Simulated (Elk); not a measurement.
# Which kernel shows the exciton? All-electron spectra of CdTe (F-43m), part 2 of 2

Wanted: ε₂ and ε(0) of CdTe (F-43m) at five levels, with cost.

Elk 11.2.3 (patched build); PBE with a scissors shift, linear response and BSE, all-electron APW+lo. Known limits of the many-body steps: not at the basis limit; bindings not settled in the k mesh.

So far. Step 8 (Adiabatic LDA kernel): ε(0) = 8.43, tallest peak 19.1 at 5.56 eV. Step 10 (BSE): ε(0) = 9.42, tallest peak 22.7 at 3.26 eV; lowest state 1.978 eV.

### Step 11. BSE, triplet (no exchange term)

Level of this step: Bethe-Salpeter equation on PBE with a scissors shift, all-electron APW+lo (Elk).

Input file elk.in:

```
tasks
  185
  186
  187

xctype
  20

rgkmax
  8.5

gmaxvr
  18.0

lmaxapw
  10

lmaxo
  8

nxlo
  2

lorbcnd
  .true.

autolinengy
  .true.

tshift
  .false.

ngridk
  4 4 4

vkloff
  0.05 0.15 0.25

nempty
  10

swidth
  0.00551

scissor
  0.04083

gmaxrf
  2.5

wplot
  217 100 0
  0.0 0.3997

optcomp
  1 1
  2 2
  3 3

nvbse
  3

ncbse
  3

hxbse
  .false.

sppath
  './'

avec
  0.0000000000 6.1227126438 6.1227126438
  6.1227126438 0.0000000000 6.1227126438
  6.1227126438 6.1227126438 0.0000000000

atoms
  2
  'Cd.in'
  1
  0.0000000000 0.0000000000 0.0000000000
  'Te.in'
  1
  0.2500000000 0.2500000000 0.2500000000
```

The run is started by

```
OMP_NUM_THREADS=4 elk > log
```

Numbers of over 12 decimals in the logs are rounded to 6 here.

What it wrote:

```text
┌─────────────────────────────────┐
│ Elk code version 11.2.3 started │
└─────────────────────────────────┘

Info(readinput): the functional depends on the density's gradient
 muffin-tin radial points multiplied by    2.00000
 (not where nrmtscf is given)

┌────────────────────┐
│ Current task : 185 │
└────────────────────┘

Info(writehmlbse): setting up BSE Hamiltonian matrix
Info(hmldbse): 1 of 64 k-points
Info(hmldbse): 2 of 64 k-points
[... further progress lines ...]

Info(writehmlbse): BSE Hamiltonian matrix written to HMLBSE.OUT

┌────────────────────┐
│ Current task : 186 │
└────────────────────┘
Info(writeevbse): diagonalising the BSE Hamiltonian matrix

Info(writeevbse):
 BSE eigenvectors and eigenvalues written to EVBSE.OUT
 BSE eigenvalues written to EIGVAL_BSE.OUT

┌────────────────────┐
│ Current task : 187 │
└────────────────────┘

Info(dielectric_bse):
 dielectric tensor written to EPSILON_BSE_ij.OUT
 for components
  i = 1, j = 1
  i = 2, j = 2
  i = 3, j = 3

┌──────────────────┐
│ Elk code stopped │
└──────────────────┘
```

The job ended after 47 s (4 threads of Arm Neoverse V1, shared host; peak memory 0.18 GiB).

The lowest triplet lies at 1.961 eV; without spin-orbit coupling triplets are dark, so no spectrum is read.

### Step 12. BSE, no direct term

Changes to elk.in since step 11:

```diff
@@ -65,3 +65,3 @@
 
-hxbse
+hdbse
   .false.
```

The run is started by

```
OMP_NUM_THREADS=4 elk > log
```

What it wrote:

```text
┌─────────────────────────────────┐
│ Elk code version 11.2.3 started │
└─────────────────────────────────┘

Info(readinput): the functional depends on the density's gradient
 muffin-tin radial points multiplied by    2.00000
 (not where nrmtscf is given)

┌────────────────────┐
│ Current task : 185 │
└────────────────────┘

Info(writehmlbse): setting up BSE Hamiltonian matrix
Info(hmlxbse): 1 of 64 k-points
Info(hmlxbse): 2 of 64 k-points
[... further progress lines ...]

Info(writehmlbse): BSE Hamiltonian matrix written to HMLBSE.OUT

┌────────────────────┐
│ Current task : 186 │
└────────────────────┘
Info(writeevbse): diagonalising the BSE Hamiltonian matrix

Info(writeevbse):
 BSE eigenvectors and eigenvalues written to EVBSE.OUT
 BSE eigenvalues written to EIGVAL_BSE.OUT

┌────────────────────┐
│ Current task : 187 │
└────────────────────┘

Info(dielectric_bse):
 dielectric tensor written to EPSILON_BSE_ij.OUT
 for components
  i = 1, j = 1
  i = 2, j = 2
  i = 3, j = 3

┌──────────────────┐
│ Elk code stopped │
└──────────────────┘
```

It took 13 s on 4 threads; peak memory 0.2 GiB.

ε(0) = 7.77, tallest peak 20.4 at 5.66 eV; lowest state 2.267 eV.

### Step 13. BSE, fewer transitions

Changes to elk.in since step 12:

```diff
@@ -60,9 +60,6 @@
 nvbse
-  3
+  2
 
 ncbse
-  3
-
-hdbse
-  .false.
+  2
```

The run is started by

```
OMP_NUM_THREADS=4 elk > log
```

What it wrote:

```text
┌─────────────────────────────────┐
│ Elk code version 11.2.3 started │
└─────────────────────────────────┘

Info(readinput): the functional depends on the density's gradient
 muffin-tin radial points multiplied by    2.00000
 (not where nrmtscf is given)

┌────────────────────┐
│ Current task : 185 │
└────────────────────┘

Info(writehmlbse): setting up BSE Hamiltonian matrix
Info(hmlxbse): 1 of 64 k-points
Info(hmlxbse): 4 of 64 k-points
[... further progress lines ...]

Info(writehmlbse): BSE Hamiltonian matrix written to HMLBSE.OUT

┌────────────────────┐
│ Current task : 186 │
└────────────────────┘
Info(writeevbse): diagonalising the BSE Hamiltonian matrix

Info(writeevbse):
 BSE eigenvectors and eigenvalues written to EVBSE.OUT
 BSE eigenvalues written to EIGVAL_BSE.OUT

┌────────────────────┐
│ Current task : 187 │
└────────────────────┘

Info(dielectric_bse):
 dielectric tensor written to EPSILON_BSE_ij.OUT
 for components
  i = 1, j = 1
  i = 2, j = 2
  i = 3, j = 3

┌──────────────────┐
│ Elk code stopped │
└──────────────────┘
```

The job ended after 38 s (4 threads; peak memory 0.19 GiB; 2.9 min of CPU time).

ε(0) = 8.66, tallest peak 22.6 at 3.26 eV; lowest state 1.979 eV.

### Step 14. BSE, beyond Tamm-Dancoff

Changes to elk.in since step 13:

```diff
@@ -60,6 +60,9 @@
 nvbse
-  2
+  3
 
 ncbse
-  2
+  3
+
+bsefull
+  .true.
```

The run is started by

```
OMP_NUM_THREADS=4 elk > log
```

What it wrote:

```text
┌─────────────────────────────────┐
│ Elk code version 11.2.3 started │
└─────────────────────────────────┘

Info(readinput): the functional depends on the density's gradient
 muffin-tin radial points multiplied by    2.00000
 (not where nrmtscf is given)

┌────────────────────┐
│ Current task : 185 │
└────────────────────┘

Info(writehmlbse): setting up BSE Hamiltonian matrix
Info(hmlxbse): 1 of 64 k-points
Info(hmlxbse): 2 of 64 k-points
[... further progress lines ...]

Info(writehmlbse): BSE Hamiltonian matrix written to HMLBSE.OUT

┌────────────────────┐
│ Current task : 186 │
└────────────────────┘
Info(writeevbse): diagonalising the BSE Hamiltonian matrix

Info(writeevbse):
 BSE eigenvectors and eigenvalues written to EVBSE.OUT
 BSE eigenvalues written to EIGVAL_BSE.OUT

┌────────────────────┐
│ Current task : 187 │
└────────────────────┘

Info(dielectric_bse):
 dielectric tensor written to EPSILON_BSE_ij.OUT
 for components
  i = 1, j = 1
  i = 2, j = 2
  i = 3, j = 3

┌──────────────────┐
│ Elk code stopped │
└──────────────────┘
```

Run time: 99 s. Hardware: 4 threads; peak memory 0.21 GiB.

ε(0) = 9.43, tallest peak 22.8 at 3.26 eV; lowest state 1.978 eV.

### Step 15. BSE, no conduction bands

Changes to elk.in since step 14:

```diff
@@ -63,6 +63,3 @@
 ncbse
-  3
-
-bsefull
-  .true.
+  0
```

The run is started by

```
OMP_NUM_THREADS=4 elk > log
```

What it wrote:

```text
┌─────────────────────────────────┐
│ Elk code version 11.2.3 started │
└─────────────────────────────────┘

Info(readinput): the functional depends on the density's gradient
 muffin-tin radial points multiplied by    2.00000
 (not where nrmtscf is given)

┌────────────────────┐
│ Current task : 185 │
└────────────────────┘

Error(genidxbse): invalid number of valence or conduction transition states : 3 0
```

Run time: 0.73 s. Hardware: 4 threads; peak memory 0.14 GiB.

The run stopped with an error after 0.73 s.

The program's words: Error(genidxbse): invalid number of valence or conduction transition states : 3 0

The fault put into this input: no conduction bands.

### Step 16. The spectra together

All on the shifted 4×4×4 mesh, broadened by 0.15 eV. Times are wall times on 4 threads of Arm Neoverse V1, shared host, good to a factor of about two. BSE times leave out the screening step.

```csv
level,ε(0),tallest peak (eV),height,lowest state (eV),binding (eV),time
independent particles,8.73,5.56,22.0,-,-,2.1 s
RPA with local fields,8.08,5.61,19.2,-,-,9 s
bootstrap kernel,8.83,3.71,18.9,-,-,9.2 s
adiabatic LDA kernel,8.43,5.56,19.1,-,-,12 s
BSE,9.42,3.26,22.7,1.978,0.278,59 s
"BSE, triplet (no exchange term)",-,-,-,1.961,0.295,47 s
"BSE, no direct term",7.77,5.66,20.4,2.267,-0.011,13 s
"BSE, fewer transitions",8.66,3.26,22.6,1.979,0.277,38 s
"BSE, beyond Tamm-Dancoff",9.43,3.26,22.8,1.978,0.278,99 s
```

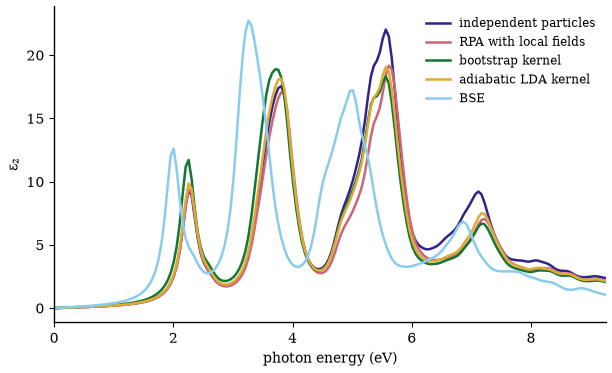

ε₂ at each level.

### Step 17. Outcome

```json
{"PBE gap": "0.77 eV", "TB09 gap": "1.88 eV (loop not fully converged; the shift rests on it)", "lowest exciton, BSE": "1.98 eV (not settled in the k mesh)", "kernel nearest to BSE": "bootstrap kernel"}
```

Judged by the weight under ε₂ up to 1 eV above the direct gap, bootstrap kernel comes nearest to BSE (57 % of it); the others hold 48 % (adiabatic LDA kernel), 45 % (independent particles) and 45 % (RPA with local fields). BSE puts the lowest exciton at 1.98 eV, 0.28 eV under the least direct gap on this mesh; one mesh cell's Coulomb term is 0.31 eV, so the binding is not shown settled. Local fields lower ε(0) from 8.73 to 8.08. BSE gives 9.42 from its narrow window of bands, against 7.77 without the direct term. No kernel puts its tallest peak under the direct gap; smaller peaks under it are not judged by this test. The variant «triplet (no exchange term)» moves the lowest state by −0.017 eV. The variant «no direct term» moves the lowest state by +0.289 eV. The variant «fewer transitions» moves the lowest state by +0.001 eV. The variant «beyond Tamm-Dancoff» moves the lowest state by under 1 meV. The mesh is coarse, so peak shapes are jagged and only trends between levels carry over. The shifted mesh breaks the symmetry, so axes that should agree can differ.

[Paths, hosts, dates, memory and timing lines, banners, echoed tables and standing remarks are left out of the program output.]

[Logs are printed without paths, hosts, clocks, repeated set-up lines and the standing remarks that a program may print on its own settings, such as how far it seeks lower states.]

[Runs of the session that timed out or met a known fault of the program may be left out.]

[Hosts, paths, dates, database ids (printed as entryN), source tags and the programs' standing remarks are cut or masked in the printed files.]
